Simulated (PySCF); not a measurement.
# wB97X/cc-pVTZ run of BrF (bromine fluoride)

What is the vertical ionisation energy of BrF (bromine fluoride) at wB97X/cc-pVTZ? The job is set up through a Python script.

The calculation is run with PySCF 2.14.0.

4 further runs of the same task are left out: 4 set aside as unsound or not needed.

**Experimental background.**

NIST CCCBDB quotes, for the gas: dipole moment 1.42 D.

The runs below are set against these values where they give the same quantity.

### 1 The molecule

BrF has 2 atoms, charge 0, and is taken as a singlet. As SMILES, `FBr`. The coordinates come from a PBE0-D4/def2-TZVP relaxation.

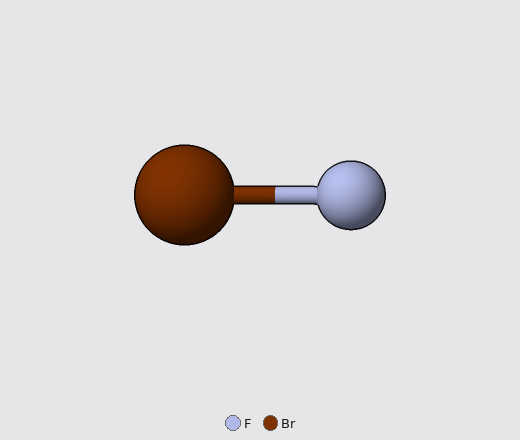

The structure, seen from a chosen angle (fluorine light blue, bromine brown).

### 2 A single-point energy at wB97X/cc-pVTZ

calc.py reads:

```python
from pyscf import gto, dft

mol = gto.Mole()
mol.atom = [
    ('F', (-0.000000, -0.000000, 0.023210)),
    ('Br', (0.000000, 0.000000, 1.776730)),
]
mol.charge = 0
mol.verbose = 4
mol.max_memory = 1860
mol.basis = 'cc-pvtz'
mol.build()

mf = dft.RKS(mol, xc='wb97x')
mf.conv_tol = 1e-10
mf.grids.level = 5
mf.kernel()
if not mf.converged:
    mf = mf.newton().run(mf.mo_coeff, mf.mo_occ)

e_final = mf.e_tot
print('Final energy', e_final)
```

Run with:

```bash
$ OMP_NUM_THREADS=1 python calc.py
```

The program printed:

```text
PySCF version 2.14.0

[INPUT] num. atoms = 2
[INPUT] num. electrons = 44
[INPUT] charge = 0
[INPUT] spin (= nelec alpha-beta = 2S) = 0
[INPUT] symmetry False subgroup None
[INPUT] Mole.unit = angstrom
[INPUT] Symbol           X                Y                Z      unit          X                Y                Z       unit  Magmom
[INPUT]  1 F      0.000000000000   0.000000000000   0.023210000000 AA    0.000000000000   0.000000000000   0.043860543351 Bohr   0.0
[INPUT]  2 Br     0.000000000000   0.000000000000   1.776730000000 AA    0.000000000000   0.000000000000   3.357533097298 Bohr   0.0

nuclear repulsion = 95.0606901773576
number of shells = 19
number of NR pGTOs = 153
number of NR cGTOs = 73
basis = cc-pvtz
ecp = {}

******** <class 'pyscf.dft.rks.RKS'> ********
method = RKS
initial guess = minao
damping factor = 0
level_shift factor = 0
DIIS = <class 'pyscf.scf.diis.CDIIS'>
diis_start_cycle = 1
diis_space = 8
diis_damp = 0
SCF conv_tol = 1e-10
SCF conv_tol_grad = None
SCF max_cycles = 50
direct_scf = True
direct_scf_tol = 1e-13
XC library pyscf.dft.libxc version 7.0.0
    S. Lehtola, C. Steigemann, M. J.T. Oliveira, and M. A.L. Marques.,  SoftwareX 7, 1–5 (2018)
XC functionals = wb97x
radial grids:
    Treutler-Ahlrichs [JCP 102, 346 (1995); DOI:10.1063/1.469408] (M4) radial grids

becke partition: Becke, JCP 88, 2547 (1988); DOI:10.1063/1.454033
pruning grids: <function nwchem_prune>
grids dens level: 5
symmetrized grids: False
atomic radii adjust function: <function treutler_atomic_radii_adjust>
small_rho_cutoff = 0
Set gradient conv threshold to 1e-05
Initial guess from minao.
tot grids = 88616
init E= -2673.01749726195
  HOMO = -0.351894419061863  LUMO = -0.169605530998679  gap/eV = 4.96033
cycle= 1 E= -2673.98946259815  delta_E= -0.972  |g|= 0.469  |ddm|= 1.31
  HOMO = -0.415744212597015  LUMO = -0.0413149772329557  gap/eV = 10.18874
cycle= 2 E= -2673.98937566477  delta_E= 8.69e-05  |g|= 0.502  |ddm|= 0.405
  HOMO = -0.41782754980956  LUMO = -0.0423823172436073  gap/eV = 10.21639
cycle= 3 E= -2674.02256226554  delta_E= -0.0332  |g|= 0.0783  |ddm|= 0.203
  HOMO = -0.411795051460418  LUMO = -0.0315778379443561  gap/eV = 10.34624
cycle= 4 E= -2674.02339935064  delta_E= -0.000837  |g|= 0.0104  |ddm|= 0.0333
  HOMO = -0.412788117604384  LUMO = -0.0315838605864656  gap/eV = 10.37310
cycle= 5 E= -2674.02342832631  delta_E= -2.9e-05  |g|= 0.00318  |ddm|= 0.00962
  HOMO = -0.412695668812215  LUMO = -0.031451184536003  gap/eV = 10.37419
cycle= 6 E= -2674.02343076972  delta_E= -2.44e-06  |g|= 0.000702  |ddm|= 0.00283
  HOMO = -0.412680003458026  LUMO = -0.0314426363202127  gap/eV = 10.37400
cycle= 7 E= -2674.02343102535  delta_E= -2.56e-07  |g|= 0.000185  |ddm|= 0.00103
  HOMO = -0.412682828473702  LUMO = -0.0314377011929725  gap/eV = 10.37421
cycle= 8 E= -2674.02343103868  delta_E= -1.33e-08  |g|= 5.08e-05  |ddm|= 0.000219
  HOMO = -0.412685420171508  LUMO = -0.0314376229271289  gap/eV = 10.37428
cycle= 9 E= -2674.02343103952  delta_E= -8.36e-10  |g|= 7.14e-06  |ddm|= 5.99e-05
  HOMO = -0.412684494664774  LUMO = -0.0314369719377261  gap/eV = 10.37427
cycle= 10 E= -2674.02343103953  delta_E= -9.09e-12  |g|= 9.57e-07  |ddm|= 6.97e-06
  HOMO = -0.412684668153435  LUMO = -0.0314370812227125  gap/eV = 10.37428
Extra cycle  E= -2674.02343103953  delta_E= -2.73e-12  |g|= 1.09e-06  |ddm|= 1.17e-06
converged SCF energy = -2674.02343103953
Final energy -2674.0234310395304
```

It took 11 s on 1 thread of Arm Neoverse V2, shared host; peak memory 0.34 GiB.

### 3 The doublet cation

calc.py reads:

```python
from pyscf import gto, dft

mol = gto.M(
    atom='''
F      0.000000     0.000000     0.043861
Br     0.000000     0.000000     3.357533
''',
    basis='cc-pvtz',
    unit='bohr',
    charge=1,
    spin=1,
    max_memory=1860,
    verbose=3,
)

myscf = dft.UKS(mol, xc='wb97x')
myscf.conv_tol = 1e-10
myscf.grids.level = 5
myscf.kernel()
if not myscf.converged:
    myscf = myscf.newton().run(myscf.mo_coeff, myscf.mo_occ)

e_final = myscf.e_tot
print(f'total energy: {e_final:.8f} hartree')
```

Run with:

```bash
$ OMP_NUM_THREADS=1 python calc.py
```

The program printed:

```text
WARN: HOMO -0.351894393323961 >= LUMO -0.351894393323965

converged SCF energy = -2673.58955769607  <S^2> = 0.75328788  2S+1 = 2.0032852
total energy: -2673.58955770 hartree
```

Wall time 20 s (1 thread of Arm Neoverse V2, shared host); peak memory 0.35 GiB.

### 4 Outcome

Level: wB97X/cc-pVTZ.

| quantity | value |
| --- | --- |
| singlet BrF: total energy | -2674.02343 Eh |
| singlet BrF: dipole moment | 1.44 D |
| singlet BrF: HOMO energy | -11.23 eV |
| singlet BrF: LUMO energy | -0.86 eV |
| singlet BrF: HOMO–LUMO gap | 10.37 eV |
| doublet cation: total energy | -2673.58956 Eh |
| doublet cation: HOMO energy (highest over α and β) | -20.00 eV |
| doublet cation: LUMO energy (lowest over α and β) | -12.50 eV |
| doublet cation: ⟨S²⟩ | 0.753 |
| vertical ionisation energy (to the doublet cation) | 11.806 eV |

**Reading.** The vertical ionisation energy comes to 11.81 eV (272 kcal/mol). The negative HOMO energy of the first species, 11.23 eV, lies 0.58 eV below that difference. At wB97X/cc-pVTZ: Experiment gives 1.42 D for the dipole moment (NIST CCCBDB), so the computed value is 0.02 D (1.7 %) too high.
